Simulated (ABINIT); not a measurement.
## AlAs (F-43m): a self-consistent loop beyond G0W0, cycle by cycle

Aim: iterate the self-energy on AlAs (F-43m) and follow the gap from cycle to cycle.

Calculated with ABINIT 10.8.3; LDA and many-body steps on it, plane waves.

**What was measured.**

- Gap 3.018 eV: lowest direct gap at Gamma; earlier measurement quoted from literature, technique not stated; 300 K; bulk crystal (pure AlAs, literature value used as model input) (quoted in “Simultaneous Measurement of Mid-Infrared Refractive Indices in Thin-Film Heterostructures: Methodology and Results for GaAs/AlGaAs”, 2023, arxiv:2301.08293).

**1. The structure**

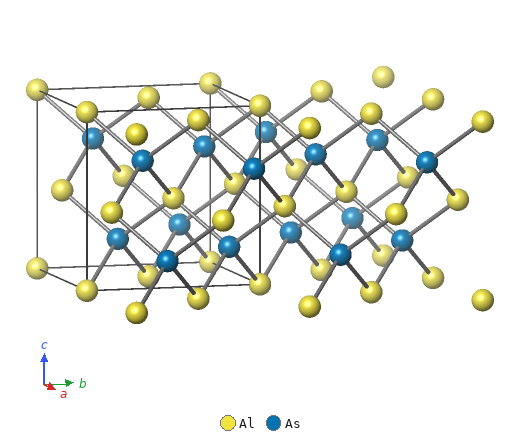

Start, viewed slightly off an axis; aluminium yellow, arsenic blue. 2×2×1 cells are drawn. This picture shows the conventional cell, with its axes. Bonds to atoms that aren't drawn are left out. Some periodic images of atoms are drawn too.

Coordinates:

```cif
data_structure
_symmetry_space_group_name_H-M 'P 1'
_symmetry_Int_Tables_number 1
_cell_length_a 4.0028
_cell_length_b 4.0028
_cell_length_c 4.0028
_cell_angle_alpha 60.000
_cell_angle_beta 60.000
_cell_angle_gamma 60.000
_cell_volume 45.35
loop_
_atom_site_label
_atom_site_type_symbol
_atom_site_fract_x
_atom_site_fract_y
_atom_site_fract_z
_atom_site_occupancy
Al1 Al 0.00000 0.00000 0.00000 1
As2 As 0.25000 0.25000 0.25000 1
```

The cell and positions come from the Crystallography Open Database and are kept as given unless a step says otherwise.

**2. Empty states on the mesh, 4×4×4 mesh, 31 bands**

This step: ABINIT 10.8.3; DFT, LDA, plane waves, norm-conserving pseudopotentials.

The sums over transitions need many empty states on a uniform mesh; this step solves for them.

run.abi reads:

```
acell 3*1.0 Angstrom
rprim 
  0.000000000000 2.830400000000 2.830400000000
  2.830400000000 0.000000000000 2.830400000000
  2.830400000000 2.830400000000 -0.000000000000
ntypat 2
znucl 13 33
natom 2
typat 1 2
xred 
  0.000000000000 0.000000000000 0.000000000000
  0.250000000000 0.250000000000 0.250000000000
pp_dirpath "pseudos"
pseudos "Al.upf, As.upf"
ecut 34
ngkpt 4 4 4
nshiftk 1
shiftk 0 0 0
kptopt 1
chksymbreak 0
iscf -2
irdden 1
istwfk *1
nband 31
nbdbuf 4
tolwfr 1e-09
nstep 60
prtvol 0
indata_prefix "in"
outdata_prefix "out"
tmpdata_prefix "tmp"
```

Started as:

```console
$ OMP_NUM_THREADS=1 mpirun -n 4 abinit run.abi > log
```

Numbers of over 12 decimals in the logs are rounded to 6 here.

The program printed:

```text
.Version 10.8.3 of ABINIT. v10.8.2 released Aug 2026.

 Symmetries : space group F-4 3 m (#216); Bravais cF (face-center cubic)
[... echo of the input left out ...]
== DATASET  1 ==================================================================
-   mpi_nproc: 4, omp_nthreads: 1 (-1 if OMP is not activated)

--- !DatasetInfo
iteration_state: {dtset: 1, }
dimensions: {natom: 2, nkpt: 8, mband: 31, nsppol: 1, nspinor: 1, nspden: 1, mpw: 2914, }
cutoff_energies: {ecut:  34.0, pawecutdg:  -1.0, }
[...]
0.13630    0.20372    0.29299    0.29299    0.29299    0.45370    0.47043    0.47043
   0.55365    0.55365    0.55365    0.67473    1.00268    1.00268    1.00268    1.07847
   1.07847    1.08481    1.08481    1.08481    1.15177    1.15177    1.15177
 prteigrs : prtvol=0 or 1, do not print more k-points.

== END DATASET(S) ==============================================================
================================================================================

 -outvars: echo values of variables after computation  --------
            nband          31
             nkpt           8
          spgroup         216
 [... the other variables as echoed above ...]

 Calculation completed.
```

Wall time 8.6 s (4 MPI ranks of Arm Neoverse N1, shared host); peak memory 0.25 GiB; 34 s of CPU time.

This step gave:

* gap: 1.351 eV
* k of the valence top: 0, 0, 0
* k of the conduction bottom: 0.5, 0.5, 0
* least direct gap: 1.835 eV
* k points computed: 8
* lowest point of the top converged band, above the valence top: 21.50 eV

On this mesh the gap is 1.351 eV.

The density comes from a self-consistent run that is not shown.

**3. Screening, 4×4×4 mesh, 27 bands, screening to 87.1 eV**

The RPA dielectric matrix is built and inverted for each q.

This step: RPA screening on LDA, plane waves, norm-conserving pseudopotentials.

Changes to run.abi since step 2:

```diff
@@ -20,10 +20,11 @@
 chksymbreak 0
-iscf -2
-irdden 1
 istwfk *1
-nband 31
-nbdbuf 4
-tolwfr 1e-09
-nstep 60
-prtvol 0
+occopt 1
+irdwfk 1
+optdriver 3
+nband 27
+ecuteps 3.2
+inclvkb 2
+awtr 1
+symchi 1
 indata_prefix "in"
```

The program printed:

```text
.Version 10.8.3 of ABINIT. v10.8.2 released Aug 2026.

 Symmetries : space group F-4 3 m (#216); Bravais cF (face-center cubic)
[... echo of the input left out ...]
== DATASET  1 ==================================================================
-   mpi_nproc: 4, omp_nthreads: 1 (-1 if OMP is not activated)

--- !DatasetInfo
iteration_state: {dtset: 1, }
dimensions: {natom: 2, nkpt: 8, mband: 27, nsppol: 1, nspinor: 1, nspden: 1, mpw: 2914, }
cutoff_energies: {ecut:  34.0, pawecutdg:  -1.0, }
electrons: {nelect:   1.80000000E+01, charge:   0.00000000E+00, occopt:   1.00000000E+00, tsmear:   1.00000000E-02, }

 SCREENING: Calculation of the susceptibility and dielectric matrices

 Based on a program developped by R.W. Godby, V. Olevano, G. Onida, and L. Reining.
 Incorporated in ABINIT by V. Olevano, G.-M. Rignanese, and M. Torrent.
.Using double precision arithmetic ; gwpc =  8

[... cell and pseudopotentials left out ...]
--------------------------------------------------------------------------------

 ==== K-mesh for the wavefunctions ====
 Number of points in the irreducible wedge :     8
[... list of points left out ...]
 Together with 24 symmetry operations and time-reversal symmetry
 yields    64 points in the full Brillouin Zone.

 ==== Q-mesh for the screening function ====
 Number of points in the irreducible wedge :     8
[... list of points left out ...]
 Together with 24 symmetry operations and time-reversal symmetry
 yields    64 points in the full Brillouin Zone.

 setmesh: FFT mesh size selected  =    25x   25x   25
          total number of points  =        15625

 vcoul_init : cutoff-mode = AUXILIARY_FUNCTION
 q-points for optical limit:   1
     1)      0.000010    0.000020    0.000030

- screening: taking advantage of time-reversal symmetry
- Maximum band index for partially occupied states nbvw = 9
- Remaining bands to be divided among processors   nbcw = 18
- Number of bands treated by each node ~4

 Number of electrons calculated from density =   18.0000; Expected =   18.0000
 average of density, n =  0.058817
 r_s =    1.5952
 omega_plasma =   23.3941 [eV]

 calculating chi0 at frequencies [eV] :
  1    0.000000E+00    0.000000E+00
  2    0.000000E+00    2.339413E+01

--------------------------------------------------------------------------------
  q-point number  1        q = ( 0.000000, 0.000000, 0.000000) [r.l.u.]
--------------------------------------------------------------------------------
[... chi0 elements left out ...]
 For q-point:  0.000010 0.000020 0.000030
  dielectric constant =  15.7441
  dielectric constant without local fields =  17.6667

  Average fulfillment of the sum rule on Im[epsilon] for q-point    1 :     26.98  [%]
[... wings left out ...]
  q-point number  2        q = ( 0.250000, 0.000000, 0.000000) [r.l.u.]
--------------------------------------------------------------------------------
[... chi0 elements left out ...]
  Average fulfillment of the sum rule on Im[epsilon] for q-point    2 :     42.87  [%]

 [... 6 further q-points ...]
```

Elapsed: 7.3 s, on 4 MPI ranks; peak memory 0.41 GiB.

This step gave:

```yaml
eps_infinity_with_local_fields_on_this_mesh_along_the_program_s_q_direction: 15.74
the_same_without_local_fields: 17.67
plasma_frequency: 23.39 eV
plane_waves_in_the_screening_matrix: 65
```

Local fields lower ε∞ by 11 %. On a Γ-centred mesh this coarse the value itself is usually too large, while a short band sum pulls it down.

**4. G0W0**

The self-energy is evaluated for the states that the input lists, and the levels follow from it, in one-shot runs by the linearised quasiparticle equation.

This step: G0W0 on LDA, plane waves, norm-conserving pseudopotentials.

Changes to run.abi since step 3:

```diff
@@ -23,8 +23,17 @@
 irdwfk 1
-optdriver 3
+optdriver 4
 nband 27
+gwcalctyp 0
+ecutsigx 34
+symsigma 1
+nkptgw 2
+kptgw 
+  0.0000000000 0.0000000000 0.0000000000
+  0.5000000000 0.5000000000 0.0000000000
+bdgw 
+  7 13
+  8 11
 ecuteps 3.2
-inclvkb 2
-awtr 1
-symchi 1
+irdscr 1
+ppmodel 1
 indata_prefix "in"
```

The program printed:

```text
.Version 10.8.3 of ABINIT. v10.8.2 released Aug 2026.

 Symmetries : space group F-4 3 m (#216); Bravais cF (face-center cubic)
[... echo of the input left out ...]
== DATASET  1 ==================================================================
-   mpi_nproc: 4, omp_nthreads: 1 (-1 if OMP is not activated)

--- !DatasetInfo
iteration_state: {dtset: 1, }
dimensions: {natom: 2, nkpt: 8, mband: 27, nsppol: 1, nspinor: 1, nspden: 1, mpw: 2914, }
cutoff_energies: {ecut:  34.0, pawecutdg:  -1.0, }
electrons: {nelect:   1.80000000E+01, charge:   0.00000000E+00, occopt:   1.00000000E+00, tsmear:   1.00000000E-02, }

 SIGMA: Calculation of the GW corrections

 Based on a program developped by R.W. Godby, V. Olevano, G. Onida, and L. Reining.
 Incorporated in ABINIT by V. Olevano, G.-M. Rignanese, and M. Torrent.
.Using double precision arithmetic ; gwpc =  8

[... cell and pseudopotentials left out ...]
--------------------------------------------------------------------------------

 ==== K-mesh for the wavefunctions ====
 Number of points in the irreducible wedge :     8
[... list of points left out ...]
 Together with 24 symmetry operations and time-reversal symmetry
 yields    64 points in the full Brillouin Zone.

 ==== Q-mesh for screening function ====
 Number of points in the irreducible wedge :     8
[... list of points left out ...]
 Together with 24 symmetry operations and time-reversal symmetry
 yields    64 points in the full Brillouin Zone.

 vcoul_init : cutoff-mode = AUXILIARY_FUNCTION
 q-points for optical limit:   1
     1)      0.000010    0.000020    0.000030
 setmesh: FFT mesh size selected  =    40x   40x   40
          total number of points  =        64000

 Number of electrons calculated from density =   18.0000; Expected =   18.0000
 average of density, n =  0.058817
 r_s =    1.5952
 omega_plasma =   23.3941 [eV]

 === KS Band Gaps ===
  >>>> For spin  1
   Minimum direct gap =   1.8347 [eV], located at k-point      :   0.0000  0.0000  0.0000
   Fundamental gap    =   1.3509 [eV], Top of valence bands at :   0.0000  0.0000  0.0000
                                       Bottom of conduction at :   0.5000  0.5000  0.0000
 SIGMA fundamental parameters:
 PLASMON POLE MODEL  1
 number of plane-waves for SigmaX                 2891
 number of plane-waves for SigmaC and W             65
 number of plane-waves for wavefunctions          2891
 number of bands                                    27
 number of independent spin polarizations            1
 number of spinorial components                      1
 number of k-points in IBZ                           8
 number of q-points in IBZ                           8
 number of symmetry operations                      24
 number of k-points in BZ                           64
 number of q-points in BZ                           64
 number of frequencies for dSigma/dE                 9
 frequency step for dSigma/dE [eV]                0.25
 number of omega for Sigma on real axis              0
 max omega for Sigma on real axis  [eV]           0.00
 zcut for avoiding poles [eV]                     0.10

 EPSILON^-1 parameters (SCR file):
 dimension of the eps^-1 matrix on file             65
 dimension of the eps^-1 matrix used                65
 number of plane-waves for wavefunctions          2891
 number of bands                                    27
 number of q-points in IBZ                           8
 number of frequencies                               2
 number of real frequencies                          1
 number of imag frequencies                          1

 matrix elements of self-energy operator (all in [eV])

 Perturbative Calculation

--- !SelfEnergy_ee
iteration_state: {dtset: 1, }
kpoint     : [   0.000,    0.000,    0.000, ]
spin       : 1
KS_gap     :    1.835
QP_gap     :    2.859
Delta_QP_KS:    1.024
data: !SigmaeeData |
     Band     E0 <VxcDFT>   SigX SigC(E0)      Z dSigC/dE  Sig(E)    E-E0       E
        7   3.709 -12.770 -15.317   2.231   0.788  -0.269 -13.019  -0.248   3.460
        8   3.709 -12.770 -15.317   2.231   0.788  -0.269 -13.019  -0.248   3.460
        9   3.709 -12.770 -15.317   2.231   0.788  -0.269 -13.019  -0.248   3.460
       10   5.544 -11.842  -7.656  -3.210   0.795  -0.258 -11.066   0.776   6.319
       11   7.973  -9.499  -4.835  -3.691   0.787  -0.270  -8.732   0.767   8.739
       12   7.973  -9.499  -4.835  -3.691   0.787  -0.270  -8.732   0.767   8.739
       13   7.973  -9.499  -4.835  -3.691   0.787  -0.270  -8.732   0.767   8.739

--- !SelfEnergy_ee
iteration_state: {dtset: 1, }
kpoint     : [   0.500,    0.500,    0.000, ]
spin       : 1
KS_gap     :    3.523
QP_gap     :    4.497
Delta_QP_KS:    0.974
data: !SigmaeeData |
     Band     E0 <VxcDFT>   SigX SigC(E0)      Z dSigC/dE  Sig(E)    E-E0       E
        8   1.536 -11.442 -14.619   2.649   0.771  -0.297 -11.849  -0.407   1.129
        9   1.536 -11.442 -14.619   2.649   0.771  -0.297 -11.849  -0.407   1.129
       10   5.060  -8.534  -4.576  -3.252   0.803  -0.245  -7.967   0.567   5.627
       11   5.922  -9.156  -5.076  -3.201   0.801  -0.248  -8.452   0.704   6.626

== END DATASET(S) ==============================================================
================================================================================

 -outvars: echo values of variables after computation  --------
           etotal      0.0000000000E+00
            nband          27
             nkpt           8
          spgroup         216
 [... the other variables as echoed above ...]

 Calculation completed.
```

The job ended after 4.4 s (4 MPI ranks; peak memory 0.3 GiB; 17 s of CPU time).

This step gave:

* G0W0 gap on the points computed: 2.167 eV
* starting gap on the mesh: 1.351 eV
* k of the valence top: 0, 0, 0
* k of the conduction bottom: 0.5, 0.5, 0
* Z at the valence top: 0.788
* Z at the conduction bottom: 0.803
* least direct G0W0 gap on the computed points: 2.859 eV

The gap on the mesh goes from 1.35 eV to 2.17 eV, a correction of +0.82 eV.

**5. QSGW, cycle 1**

This step: QSGW on LDA, plane waves, norm-conserving pseudopotentials.

Changes to run.abi since step 4:

```diff
@@ -25,12 +25,24 @@
 nband 27
-gwcalctyp 0
+gwcalctyp 28
 ecutsigx 34
-symsigma 1
-nkptgw 2
+symsigma 0
+nkptgw 8
 kptgw 
   0.0000000000 0.0000000000 0.0000000000
+  0.2500000000 0.0000000000 0.0000000000
+  0.5000000000 0.0000000000 0.0000000000
+  0.2500000000 0.2500000000 0.0000000000
+  0.5000000000 0.2500000000 0.0000000000
+  -0.2500000000 0.2500000000 0.0000000000
   0.5000000000 0.5000000000 0.0000000000
+  -0.2500000000 0.5000000000 0.2500000000
 bdgw 
-  7 13
-  8 11
+  1 16
+  1 16
+  1 16
+  1 16
+  1 16
+  1 16
+  1 16
+  1 16
 ecuteps 3.2
```

The program printed:

```text
.Version 10.8.3 of ABINIT. v10.8.2 released Aug 2026.

 Symmetries : space group F-4 3 m (#216); Bravais cF (face-center cubic)
[... echo of the input left out ...]
== DATASET  1 ==================================================================
-   mpi_nproc: 4, omp_nthreads: 1 (-1 if OMP is not activated)

--- !DatasetInfo
iteration_state: {dtset: 1, }
dimensions: {natom: 2, nkpt: 8, mband: 27, nsppol: 1, nspinor: 1, nspden: 1, mpw: 2914, }
cutoff_energies: {ecut:  34.0, pawecutdg:  -1.0, }
electrons: {nelect:   1.80000000E+01, charge:   0.00000000E+00, occopt:   1.00000000E+00, tsmear:   1.00000000E-02, }

 SIGMA: Calculation of the GW corrections

 Based on a program developped by R.W. Godby, V. Olevano, G. Onida, and L. Reining.
 Incorporated in ABINIT by V. Olevano, G.-M. Rignanese, and M. Torrent.
.Using double precision arithmetic ; gwpc =  8

[... cell and pseudopotentials left out ...]
--------------------------------------------------------------------------------

 ==== K-mesh for the wavefunctions ====
 Number of points in the irreducible wedge :     8
[... list of points left out ...]
 Together with 24 symmetry operations and time-reversal symmetry
 yields    64 points in the full Brillouin Zone.

 ==== Q-mesh for screening function ====
 Number of points in the irreducible wedge :     8
[... list of points left out ...]
 Together with 24 symmetry operations and time-reversal symmetry
 yields    64 points in the full Brillouin Zone.

 vcoul_init : cutoff-mode = AUXILIARY_FUNCTION
 q-points for optical limit:   1
     1)      0.000010    0.000020    0.000030
 setmesh: FFT mesh size selected  =    40x   40x   40
          total number of points  =        64000

 Number of electrons calculated from density =   18.0000; Expected =   18.0000
[...]
QP_gap     :    4.757
Delta_QP_KS:    1.233
data: !SigmaeeData |
     Band     E_DFT   <VxcDFT>   E(N-1)  <Hhartree>   SigX  SigC[E(N-1)]    Z     dSigC/dE  Sig[E(N)]  DeltaE  E(N)_pert E(N)_diago
[...]
--- !SelfEnergy_ee
iteration_state: {dtset: 1, }
kpoint     : [  -0.250,    0.500,    0.250, ]
spin       : 1
KS_gap     :    7.098
QP_gap     :    8.392
Delta_QP_KS:    1.294
data: !SigmaeeData |
     Band     E_DFT   <VxcDFT>   E(N-1)  <Hhartree>   SigX  SigC[E(N-1)]    Z     dSigC/dE  Sig[E(N)]  DeltaE  E(N)_pert E(N)_diago
[...]
15    16.037   -11.079    16.037    27.116    -4.474    -4.928     1.000     0.000    -9.402     1.677    17.714    17.138
       16    16.210   -10.328    16.210    26.538    -4.229    -5.175     1.000     0.000    -9.404     0.924    17.134    17.754

 New Fermi energy :        1.687475E-01 Ha ,    4.591855E+00 eV
 New Exchange energy :    -9.100692E+00 Ha ,   -2.476424E+02 eV

 === QP Band Gaps ===
  >>>> For spin  1
   Minimum direct gap =   3.1259 [eV], located at k-point      :   0.0000  0.0000  0.0000
   Fundamental gap    =   2.3882 [eV], Top of valence bands at :   0.0000  0.0000  0.0000
                                       Bottom of conduction at :   0.5000  0.5000  0.0000

 writing QP data on file : out_QPS

 Convergence of QP corrections
 >>>>> For spin  1 <<<<<
.  kptgw no:  1; Maximum DeltaE = (   2.463   0.034) for band index:  4
.  kptgw no:  2; Maximum DeltaE = (   2.448   0.023) for band index:  4
.  kptgw no:  3; Maximum DeltaE = (   2.504   0.027) for band index:  5
[...]
.  kptgw no:  7; Maximum DeltaE = (   2.542   0.014) for band index:  4
.  kptgw no:  8; Maximum DeltaE = (   2.492   0.022) for band index:  5

== END DATASET(S) ==============================================================
================================================================================

 -outvars: echo values of variables after computation  --------
           etotal      0.0000000000E+00
            nband          27
             nkpt           8
          spgroup         216
 [... the other variables as echoed above ...]

 Calculation completed.
```

It took 58 s on 4 MPI ranks; peak memory 0.96 GiB.

Numbers from this step:

| Item | Value |
| --- | --- |
| quasiparticle gap on the mesh | 2.388 eV |
| gap of the density functional on the mesh | 1.351 eV |
| k of the valence top | 0, 0, 0 |
| k of the conduction bottom | 0.5, 0.5, 0 |
| Z at the valence top | 1 |
| Z at the conduction bottom | 1 |
| least direct quasiparticle gap on the computed points | 3.126 eV |

Against G0W0 in ABINIT (4×4×4 mesh, 27 bands, screening to 87.1 eV, Godby-Needs plasmon pole), the gap moves by +0.221 eV.

(Continued in part 2 of 2.)

[Paths, hosts, dates, memory and timing lines, banners, echoed tables and standing remarks are left out of the program output.]

[Logs are printed without paths, hosts, clocks, repeated set-up lines and the standing remarks that a program may print on its own settings, such as how far it seeks lower states.]

[Runs of the session that timed out or met a known fault of the program may be left out.]

[Hosts, paths, dates, database ids (printed as entryN), source tags and the programs' standing remarks are cut or masked in the printed files.]

[G0W0 gaps are taken among the corrected bands and points alone; a level outside them can change the order at an edge.]

[Where the unnamed code stands beside ABINIT at settings called matched, ABINIT's density can come from a denser mesh and the files from another edition; pairs whose starting gaps differed by over 0.03 eV were left out, so agreement reads better than it is.]
